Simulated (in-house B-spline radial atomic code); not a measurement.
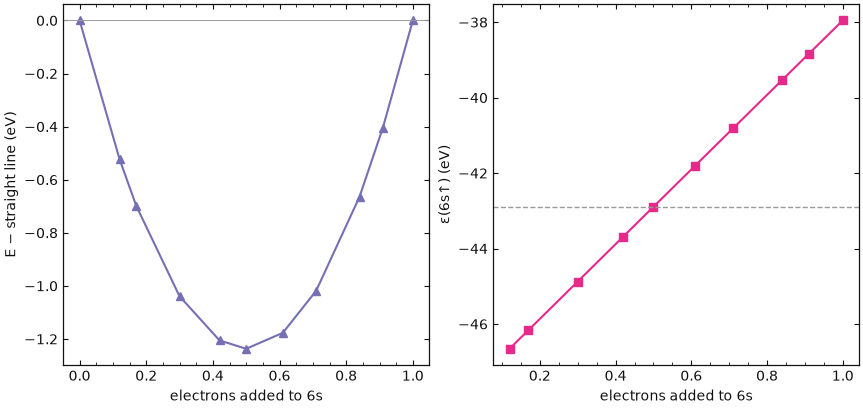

The occupation of the 6s shell is varied from Pb⁴⁺ ([Xe] 4f14 5d10) to Pb³⁺ ([Xe] 4f14 5d10 6s1 (high spin)), with spherical fractional occupations. The plot shows the total energy less the straight line between the end points, and the eigenvalue of 6s↑ (the dashed line is minus the energy to take the whole electron out). The values are computed.

Question: Was this Hartree-Fock or a semilocal functional, and how does the plot tell?

Answer: It was a semilocal functional (LDA, GGA or meta-GGA): scalar-relativistic (spin-free one-electron X2C) AM05, spin-polarised, spherical fractional occupations, Fermi nucleus, basis-set limit, computed with an in-house B-spline radial code. The curve is convex (below the straight line), with the largest deviation among the points computed, −1.24 eV, at 0.5. The end points differ by 42.9 eV, the energy to take the electron out. The eigenvalue, which is the slope of the energy (Janak's theorem), moves from −46.7 eV at 0.12 to −38.0 eV at 1; for a straight line it would stay constant, and a parabola would sag by an eighth of this change, scaled to a whole electron, 1.24 eV. Convexity is the delocalisation error: fractional charges are too low in energy. For an s shell Hartree-Fock would as a rule bend the other way.

Cost: 11 timed runs behind this needed 0.23 to 0.4 s of wall time each (median 0.24 s), on one thread (processor not recorded).
